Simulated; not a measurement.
**K$_{8}$Ta$_{8}$HO$_{24}$ (charge +1): nudged elastic band (part 1 of 4)**

K$_{8}$Ta$_{8}$HO$_{24}$ (defect cell, 41 atoms in the cell, total charge +1), computed with DFT PBE, scalar-relativistic, plane waves, PAW, no spin polarisation.

The structure derives from an entry of the Crystallography Open Database.

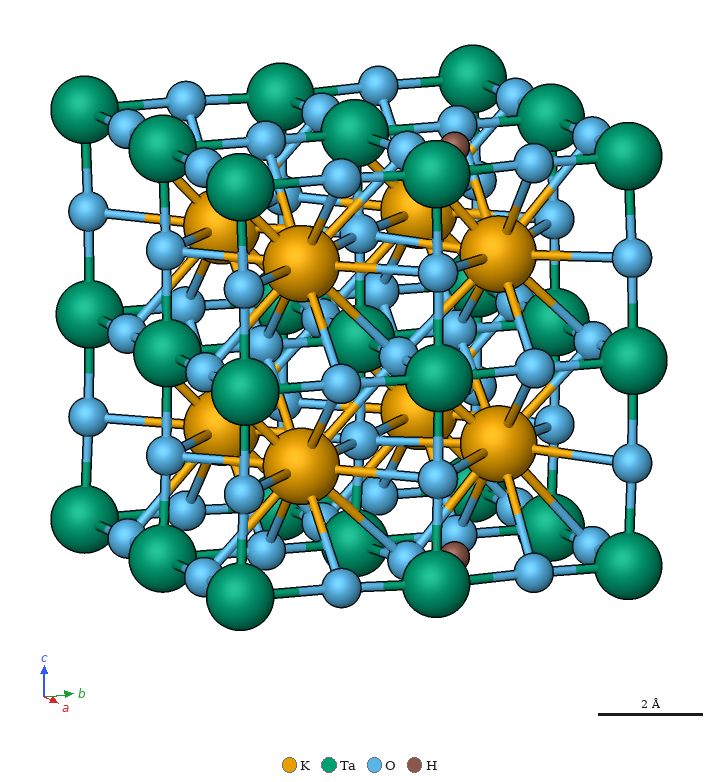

Figure 1. The starting structure (ball-and-stick view of the cell of the calculation, seen slightly off an axis).

Input
```yaml
crystal:
  lattice:
    - [0.0, 0.0, -8.0487613474]
    - [0.0, -8.0487613474, 0.0]
    - [-8.0487613474, 0.0, 0.0]
  atoms:
    - { symbol: K, position: [0.2499591996, 0.2441002271, 0.2530352526] }
    - { symbol: K, position: [0.7499675319, 0.2483832381, 0.251571092] }
    - { symbol: K, position: [0.2499938274, 0.7523585108, 0.2532062056] }
    - { symbol: K, position: [0.749931891, 0.7569460257, 0.2676536483] }
    - { symbol: K, position: [0.2500062396, 0.2440083595, 0.7445643537] }
    - { symbol: K, position: [0.749984108, 0.2484415673, 0.7463098767] }
    - { symbol: K, position: [0.2499935269, 0.7519613757, 0.7445033463] }
    - { symbol: K, position: [0.7500057272, 0.7555617328, 0.7314505921] }
    - { symbol: Ta, position: [0.4994228594, 0.0034608091, 0.4992291492] }
    - { symbol: Ta, position: [1.0005751791, 0.0033803911, 0.4997585696] }
    - { symbol: Ta, position: [0.4993119493, 0.5018876833, 0.4964718763] }
    - { symbol: Ta, position: [1.0005965578, 0.5018115729, 0.4955116621] }
    - { symbol: Ta, position: [0.5008600312, -0.0093774284, 0.9991940648] }
    - { symbol: Ta, position: [0.9990389692, -0.0094048103, 0.9997018589] }
    - { symbol: Ta, position: [0.488190689, 0.4903931768, 0.9968884055] }
    - { symbol: Ta, position: [1.0117661923, 0.4903667688, 0.9959880109] }
    - { symbol: O, position: [0.0010068003, 0.4995221269, 0.2488587842] }
    - { symbol: O, position: [0.4989690094, 0.4994695437, 0.2487611231] }
    - { symbol: O, position: [0.000118636, 1.000291589, 0.2493414279] }
    - { symbol: O, position: [0.499893614, 1.0002536987, 0.2494155204] }
    - { symbol: O, position: [0.0020408629, 0.4993429411, 0.7528068043] }
    - { symbol: O, position: [0.4980218791, 0.4993187598, 0.7527426016] }
    - { symbol: O, position: [-0.0001502634, 1.0001377619, 0.7506519847] }
    - { symbol: O, position: [0.5001653364, 1.0000998038, 0.7507132057] }
    - { symbol: O, position: [-0.0062453138, 0.2539454767, 0.0001235101] }
    - { symbol: O, position: [0.506273535, 0.2539340396, 9.85294e-05] }
    - { symbol: O, position: [-0.0040588286, 0.7485964255, 0.0002628424] }
    - { symbol: O, position: [0.5041360619, 0.7485885451, 0.0002519663] }
    - { symbol: O, position: [0.0003967813, 0.2500130592, 0.5000742524] }
    - { symbol: O, position: [0.4995999793, 0.2499869408, 0.5001010716] }
    - { symbol: O, position: [0.0003135811, 0.7494188721, 0.5000195416] }
    - { symbol: O, position: [0.4996820074, 0.7493705708, 0.5000103367] }
    - { symbol: O, position: [0.2500110379, 0.4994566979, 0.4998908671] }
    - { symbol: O, position: [0.7500002004, 0.4996954849, 0.5005962007] }
    - { symbol: O, position: [0.2499992974, 1.0002660929, 0.4999896633] }
    - { symbol: O, position: [0.7500044686, 1.0012024248, 0.4997903231] }
    - { symbol: O, position: [0.2499997996, 0.500820773, 1.0014047647] }
    - { symbol: O, position: [0.7500291896, 0.5216447184, 1.000946503] }
    - { symbol: O, position: [0.2500232761, 1.0008703623, 0.9996834297] }
    - { symbol: O, position: [0.7500269547, 0.9978451747, 1.0000826772] }
    - { symbol: H, position: [0.7499415053, 0.6428949973, 0.0012464306] }
total_charge: 1
basis:
  ecutwfc: 420
  xc_grid: 2
kpoints:
  mp_grid: { grid: [2, 2, 2], shift: [0.5, 0.5, 0.5] }
hamiltonian:
  xc: pbe
scf:
  occupations: { method: gaussian, width: 0.02 }
output:
  forces: true
neb:
  images: 5
  f_tol: 0.05
  max_iterations: 70
  order_check: false
  final_atoms:
    - { symbol: K, position: [0.2500062396, 0.2445643537, 0.2559916405] }
    - { symbol: K, position: [0.749984108, 0.2463098767, 0.2515584327] }
    - { symbol: K, position: [0.2499591996, 0.7530352526, 0.2558997729] }
    - { symbol: K, position: [0.7499675319, 0.751571092, 0.2516167619] }
    - { symbol: K, position: [0.2499935269, 0.2445033463, 0.7480386243] }
    - { symbol: K, position: [0.7500057272, 0.2314505921, 0.7444382672] }
    - { symbol: K, position: [0.2499938274, 0.7532062056, 0.7476414892] }
    - { symbol: K, position: [0.749931891, 0.7676536483, 0.7430539743] }
    - { symbol: Ta, position: [0.4994228594, -0.0007708508, 0.4965391909] }
    - { symbol: Ta, position: [1.0005751791, -0.0002414304, 0.4966196089] }
    - { symbol: Ta, position: [0.5008600312, 0.4991940648, 0.5093774284] }
    - { symbol: Ta, position: [0.9990389692, 0.4997018589, 0.5094048103] }
    - { symbol: Ta, position: [0.4993119493, -0.0035281237, 0.9981123167] }
    - { symbol: Ta, position: [1.0005965578, -0.0044883379, 0.9981884271] }
    - { symbol: Ta, position: [0.488190689, 0.4968884055, 1.0096068232] }
    - { symbol: Ta, position: [1.0117661923, 0.4959880109, 1.0096332312] }
    - { symbol: O, position: [-0.0062453138, 0.5001235101, 0.2460545233] }
    - { symbol: O, position: [0.506273535, 0.5000985294, 0.2460659604] }
    - { symbol: O, position: [0.0003967813, 1.0000742524, 0.2499869408] }
    - { symbol: O, position: [0.4995999793, 1.0001010716, 0.2500130592] }
    - { symbol: O, position: [-0.0040588286, 0.5002628424, 0.7514035745] }
    - { symbol: O, position: [0.5041360619, 0.5002519663, 0.7514114549] }
    - { symbol: O, position: [0.0003135811, 1.0000195416, 0.7505811279] }
    - { symbol: O, position: [0.4996820074, 1.0000103367, 0.7506294292] }
    - { symbol: O, position: [0.0020408629, 0.2528068043, 0.0006570589] }
    - { symbol: O, position: [0.4980218791, 0.2527426016, 0.0006812402] }
    - { symbol: O, position: [0.0010068003, 0.7488587842, 0.0004778731] }
    - { symbol: O, position: [0.4989690094, 0.7487611231, 0.0005304563] }
    - { symbol: O, position: [-0.0001502634, 0.2506519847, 0.4998622381] }
    - { symbol: O, position: [0.5001653364, 0.2507132057, 0.4999001962] }
    - { symbol: O, position: [0.000118636, 0.7493414279, 0.499708411] }
    - { symbol: O, position: [0.499893614, 0.7494155204, 0.4997463013] }
    - { symbol: O, position: [0.2500232761, 0.4996834297, 0.4991296377] }
    - { symbol: O, position: [0.7500269547, 0.5000826772, 0.5021548253] }
    - { symbol: O, position: [0.2499992974, 0.9999896633, 0.4997339071] }
    - { symbol: O, position: [0.7500044686, 0.9997903231, 0.4987975752] }
    - { symbol: O, position: [0.2499997996, 0.5014047647, 0.999179227] }
    - { symbol: O, position: [0.7500291896, 0.500946503, 0.9783552816] }
    - { symbol: O, position: [0.2500110379, 0.9998908671, 1.0005433021] }
    - { symbol: O, position: [0.7500002004, 1.0005962007, 1.0003045151] }
    - { symbol: H, position: [0.7499415053, 0.5012464306, -0.1428949973] }
```

Launch command:
```bash
dft run input.yaml --threads 4 --pin off --max-ram 10240MiB --backend cpu --events-out ev --progress --plain --runs-dir out
```

What the program printed
```
Warning: neb: disabling space-group detection — the band's intermediate images generally break the endpoint symmetry, so no spatial operation reduces the k-mesh or symmetrises the density, except that a semilocal band can use its path's symmetry ahead of convergence; time reversal is kept, so that k and −k are solved as one point where they differ and the mesh holds both, and exact exchange and, on two spinor components, a DFT+U term hold to it where the run has them: on two components no moment then forms, and a state that bears one, which a typed moment (crystal.atoms[].spin; refused beside efield: under a hybrid functional) reaches, can lie lower, under hf by electronvolts; crystal.symmetry.detect: false (a key that needs symmetry detection or time reversal refuses this as the deck is read) with time_reversal: false beside it drops time reversal too
Engine: dft, x86_64-unknown-linux-gnu
Pseudopotentials: kind: paw
Pseudopotential: K, paw, valence charge 9, recommended cutoff 420 eV (normal), K.paw
Pseudopotential: Ta, paw, valence charge 13, recommended cutoff 420 eV (normal), Ta.paw
Pseudopotential: O, paw, valence charge 6, recommended cutoff 420 eV (normal), O.paw
Pseudopotential: H, paw, valence charge 1, recommended cutoff 420 eV (normal), H.paw
Functional definition: PBE
  parameter kappa = 0.804
  parameter beta = 0.06672455060314922
  exchange = pbe_x(kappa = kappa, mu = beta*pi^2/3)
  correlation = pbe_c(beta = beta)
parallel-image band execution: 4 concurrent image workers
NEB image 0
Crystal: 41 atoms, lattice volume = 521.419 Å³
Basis set: ecut = 420 eV, 10131 PW (Γ), exchange–correlation on 108×108×108 points (8 copies of the dense FFT grid, shifted against one another)
Bands: 201, of which v1, the nominal top of the filled ones, is band 160 counted from 1 (159 counted from 0)
Symmetry: 1 space group operations
k-points: 4 of 8 (time reversal used)
Non-local potential: K, projectors of the file, l = 0: 3, l = 1: 2, l = 2: 2
Non-local potential: Ta, projectors of the file, l = 0: 3, l = 1: 2, l = 2: 2, l = 3: 1
Non-local potential: O, projectors of the file, l = 0: 2, l = 1: 2, l = 2: 1
Non-local potential: H, projectors of the file, l = 0: 2, l = 1: 1
PAW form: soft (Blöchl's): semilocal exchange-correlation on the pseudo side does not see the compensation charge
PAW one-centre angular grid: K, 110 points (default); XC on 64 Gauss nodes
PAW one-centre angular grid: Ta, 590 points (default); XC on 64 Gauss nodes
PAW one-centre angular grid: O, 110 points (default); XC on 64 Gauss nodes
PAW one-centre angular grid: H, 110 points (default); XC on 64 Gauss nodes
Initial density: superposition of atomic densities (neutral atoms scaled as one to the charged cell's electrons: chi_scale 0, normalization atom), corrected by the library's trained network
Initial wavefunctions: pseudopotential atomic-orbital guess
Functional: x = pbe(κ = 0.804, μ = 0.2195149727645171), c = pbe(β = 0.06672455060314922)
SCF iter   1: F=—  HF=-105451.525978 eV  |F-HF|=—  |Δ(HF+E_count)|=         —  Δρ=4.84e-3  dr2=1.03e-1  ethr=1.77e-3  ⟨swp⟩=6.0  Hψ=3339  notcnv=0  defer=18
preconditioner: auto → Resta (q_TF=auto, 2.515 Å⁻¹)  ε∞=4.7  [insulator: Δε(μ)=3.013 eV  Ē_g=13.024 eV  σ=0.020 eV  W_gap=1.00  n_scr=146 (ndim 8)  ℏωp=25.2 eV  f_vac=0.014  D(μ)=0.00/eV (n_scr^D=0)  ε∞_Penn≈4.7]
SCF iter   2: F=—  HF=-105451.496035 eV  |F-HF|=—  |Δ(HF+E_count)|=   2.99e-2  Δρ=1.95e-3  dr2=2.11e-2  ethr=3.21e-5  ⟨swp⟩=2.0  Hψ=1428  notcnv=0  defer=140
SCF iter   3: F=—  HF=-105451.490983 eV  |F-HF|=—  |Δ(HF+E_count)|=   5.05e-3  Δρ=1.11e-3  dr2=6.06e-3  ethr=6.60e-6  ⟨swp⟩=2.0  Hψ=1296  notcnv=0  defer=140
SCF iter   4: F=—  HF=-105451.489954 eV  |F-HF|=—  |Δ(HF+E_count)|=   1.03e-3  Δρ=3.22e-4  dr2=4.25e-4  ethr=1.89e-6  ⟨swp⟩=2.0  Hψ=1140  notcnv=0  defer=140
SCF iter   5: F=—  HF=-105451.490051 eV  |F-HF|=—  |Δ(HF+E_count)|=   9.63e-5  Δρ=2.09e-4  dr2=1.98e-4  ethr=1.33e-7  ⟨swp⟩=3.0  Hψ=1204  notcnv=0  defer=140
SCF iter   6: F=—  HF=-105451.490019 eV  |F-HF|=—  |Δ(HF+E_count)|=   3.19e-5  Δρ=4.14e-5  dr2=7.98e-6  ethr=6.17e-8  ⟨swp⟩=3.0  Hψ=1148  notcnv=0  defer=140
SCF iter   7: F=—  HF=-105451.485557 eV  |F-HF|=—  |Δ(HF+E_count)|=   4.46e-3  Δρ=3.57e-5  dr2=4.33e-6  ethr=2.49e-9  ⟨swp⟩=3.0  Hψ=1371  notcnv=0  defer=140
SCF iter   8: F=—  HF=-105451.485557 eV  |F-HF|=—  |Δ(HF+E_count)|=   2.66e-7  Δρ=1.33e-5  dr2=3.13e-7  ethr=1.35e-9  ⟨swp⟩=3.0  Hψ=1144  notcnv=0  defer=140
SCF iter   9: F=-105451.485557 eV  HF=-105451.485557 eV  |F-HF|=3.85e-8  |Δ(HF+E_count)|=   3.12e-7  Δρ=3.83e-6  dr2=6.71e-8  ethr=3.13e-11  ⟨swp⟩=5.0  Hψ=2644  notcnv=0
SCF 1 converged in 9 iterations: F = -105451.485557 eV  dr2 = 6.71e-8
  greatest PAW one-centre occupation: 0.999 electrons in one spin orbital (limit 2), on the Ta atom at site 15 (counted from 0), in its partial waves of l = 0
NSCF: frozen V_eff on 4 k-points
NEB image 6
SCF iter   1: F=—  HF=-105451.525875 eV  |F-HF|=—  |Δ(HF+E_count)|=         —  Δρ=4.84e-3  dr2=1.03e-1  ethr=1.77e-3  ⟨swp⟩=6.0  Hψ=3339  notcnv=0  defer=18
SCF iter   2: F=—  HF=-105451.496029 eV  |F-HF|=—  |Δ(HF+E_count)|=   2.98e-2  Δρ=1.95e-3  dr2=2.11e-2  ethr=3.20e-5  ⟨swp⟩=2.0  Hψ=1428  notcnv=0  defer=140
SCF iter   3: F=—  HF=-105451.490994 eV  |F-HF|=—  |Δ(HF+E_count)|=   5.03e-3  Δρ=1.10e-3  dr2=6.02e-3  ethr=6.60e-6  ⟨swp⟩=2.0  Hψ=1296  notcnv=0  defer=140
SCF iter   4: F=—  HF=-105451.489971 eV  |F-HF|=—  |Δ(HF+E_count)|=   1.02e-3  Δρ=3.21e-4  dr2=4.24e-4  ethr=1.88e-6  ⟨swp⟩=2.0  Hψ=1140  notcnv=0  defer=140
SCF iter   5: F=—  HF=-105451.490074 eV  |F-HF|=—  |Δ(HF+E_count)|=   1.03e-4  Δρ=2.10e-4  dr2=2.01e-4  ethr=1.32e-7  ⟨swp⟩=2.5  Hψ=1146  notcnv=0  defer=140
SCF iter   6: F=—  HF=-105451.490028 eV  |F-HF|=—  |Δ(HF+E_count)|=   4.60e-5  Δρ=4.12e-5  dr2=7.81e-6  ethr=6.27e-8  ⟨swp⟩=2.0  Hψ=1144  notcnv=0  defer=140
SCF iter   7: F=—  HF=-105451.485557 eV  |F-HF|=—  |Δ(HF+E_count)|=   4.47e-3  Δρ=3.49e-5  dr2=4.05e-6  ethr=2.44e-9  ⟨swp⟩=3.0  Hψ=1372  notcnv=0  defer=140
SCF iter   8: F=—  HF=-105451.485557 eV  |F-HF|=—  |Δ(HF+E_count)|=   3.22e-7  Δρ=1.31e-5  dr2=3.02e-7  ethr=1.27e-9  ⟨swp⟩=2.0  Hψ=1140  notcnv=0  defer=140
SCF iter   9: F=-105451.485557 eV  HF=-105451.485557 eV  |F-HF|=4.24e-8  |Δ(HF+E_count)|=   2.94e-7  Δρ=4.03e-6  dr2=7.27e-8  ethr=3.13e-11  ⟨swp⟩=5.0  Hψ=2636  notcnv=0
SCF 2 converged in 9 iterations: F = -105451.485557 eV  dr2 = 7.27e-8
[... from here on the iterations of each SCF are left out, up to the last one ...]
NSCF: frozen V_eff on 4 k-points
NEB end point (image 0): max|allowed force component| = 7.844e-3 eV/Å (the criterion of neb.relax_end_points is 1.000e-2)
NEB end point (image 6): max|allowed force component| = 7.858e-3 eV/Å (the criterion of neb.relax_end_points is 1.000e-2)
NEB image 1
preconditioner: auto → Resta (q_TF=auto, 2.515 Å⁻¹)  ε∞=4.7  [insulator: Δε(μ)=2.985 eV  Ē_g=13.053 eV  σ=0.020 eV  W_gap=1.00  n_scr=146 (ndim 8)  ℏωp=25.2 eV  f_vac=0.015  D(μ)=0.00/eV (n_scr^D=0)  ε∞_Penn≈4.7]
SCF 3 converged in 9 iterations: F = -105450.751005 eV  dr2 = 9.69e-8
NEB image 2
preconditioner: auto → Resta (q_TF=auto, 2.515 Å⁻¹)  ε∞=4.7  [insulator: Δε(μ)=2.967 eV  Ē_g=13.069 eV  σ=0.020 eV  W_gap=1.00  n_scr=146 (ndim 8)  ℏωp=25.2 eV  f_vac=0.015  D(μ)=0.00/eV (n_scr^D=0)  ε∞_Penn≈4.7]
SCF 4 converged in 9 iterations: F = -105448.706087 eV  dr2 = 8.09e-8
NEB image 3
preconditioner: auto → Resta (q_TF=auto, 2.515 Å⁻¹)  ε∞=4.7  [insulator: Δε(μ)=2.961 eV  Ē_g=13.075 eV  σ=0.020 eV  W_gap=1.00  n_scr=146 (ndim 8)  ℏωp=25.2 eV  f_vac=0.015  D(μ)=0.00/eV (n_scr^D=0)  ε∞_Penn≈4.7]
SCF 5 converged in 9 iterations: F = -105447.373614 eV  dr2 = 8.75e-8
NEB image 4
preconditioner: auto → Resta (q_TF=auto, 2.515 Å⁻¹)  ε∞=4.7  [insulator: Δε(μ)=2.963 eV  Ē_g=13.070 eV  σ=0.020 eV  W_gap=1.00  n_scr=146 (ndim 8)  ℏωp=25.2 eV  f_vac=0.015  D(μ)=0.00/eV (n_scr^D=0)  ε∞_Penn≈4.7]
SCF 6 converged in 9 iterations: F = -105448.707501 eV  dr2 = 8.39e-8
NEB image 5
SCF 7 converged in 10 iterations: F = -105450.751958 eV  dr2 = 2.41e-8
NEB iter   1: max|band force component| = 2.852e1 eV/Å  barrier→ = 4.1119 eV  barrier← = 4.1119 eV  Δτ_max = 0.2000 Å  (64 SCF iters)
NEB image 1
Initial density: handed on by an earlier stage of this run
Initial wavefunctions: those handed on with the density
preconditioner: auto → Resta (q_TF=auto, 2.515 Å⁻¹)  ε∞=4.7  [insulator: Δε(μ)=2.899 eV  Ē_g=13.012 eV  σ=0.020 eV  W_gap=1.00  n_scr=146 (ndim 8)  ℏωp=25.2 eV  f_vac=0.015  D(μ)=0.00/eV (n_scr^D=0)  ε∞_Penn≈4.7]
SCF 8 converged in 9 iterations: F = -105451.309623 eV  dr2 = 7.74e-8
NEB image 2
preconditioner: auto → Resta (q_TF=auto, 2.515 Å⁻¹)  ε∞=4.8  [insulator: Δε(μ)=2.976 eV  Ē_g=12.995 eV  σ=0.020 eV  W_gap=1.00  n_scr=146 (ndim 8)  ℏωp=25.2 eV  f_vac=0.015  D(μ)=0.00/eV (n_scr^D=0)  ε∞_Penn≈4.8]
SCF 9 converged in 10 iterations: F = -105451.308679 eV  dr2 = 5.43e-8
NEB image 3
preconditioner: auto → Resta (q_TF=auto, 2.515 Å⁻¹)  ε∞=4.8  [insulator: Δε(μ)=2.913 eV  Ē_g=12.983 eV  σ=0.020 eV  W_gap=1.00  n_scr=146 (ndim 8)  ℏωp=25.2 eV  f_vac=0.015  D(μ)=0.00/eV (n_scr^D=0)  ε∞_Penn≈4.8]
SCF 10 converged in 10 iterations: F = -105451.195134 eV  dr2 = 6.48e-8
NEB image 4
preconditioner: auto → Resta (q_TF=auto, 2.515 Å⁻¹)  ε∞=4.8  [insulator: Δε(μ)=2.968 eV  Ē_g=12.995 eV  σ=0.020 eV  W_gap=1.00  n_scr=146 (ndim 8)  ℏωp=25.2 eV  f_vac=0.015  D(μ)=0.00/eV (n_scr^D=0)  ε∞_Penn≈4.8]
SCF 11 converged in 9 iterations: F = -105451.294174 eV  dr2 = 9.54e-8
NEB image 5
preconditioner: auto → Resta (q_TF=auto, 2.515 Å⁻¹)  ε∞=4.7  [insulator: Δε(μ)=2.904 eV  Ē_g=13.013 eV  σ=0.020 eV  W_gap=1.00  n_scr=146 (ndim 8)  ℏωp=25.2 eV  f_vac=0.015  D(μ)=0.00/eV (n_scr^D=0)  ε∞_Penn≈4.7]
SCF 12 converged in 9 iterations: F = -105451.331995 eV  dr2 = 6.30e-8
NEB iter   2: max|band force component| = 1.404e0 eV/Å  barrier→ = 0.2904 eV  barrier← = 0.2904 eV  Δτ_max = 0.1999 Å  (47 SCF iters)
[... from here on the SCF iterations and repeated set-up lines of each step are left out, up to the last step ...]
NEB image 1
SCF 13 converged in 9 iterations: F = -105451.368808 eV  dr2 = 7.92e-8
```

A run of the PBE path search behind this (41 atoms in its input) took 20 min of wall time on 4 threads of AMD EPYC 7R32 (Zen 2), with a peak memory of 3.9 GiB. The host was shared with other jobs. The program was a development build.
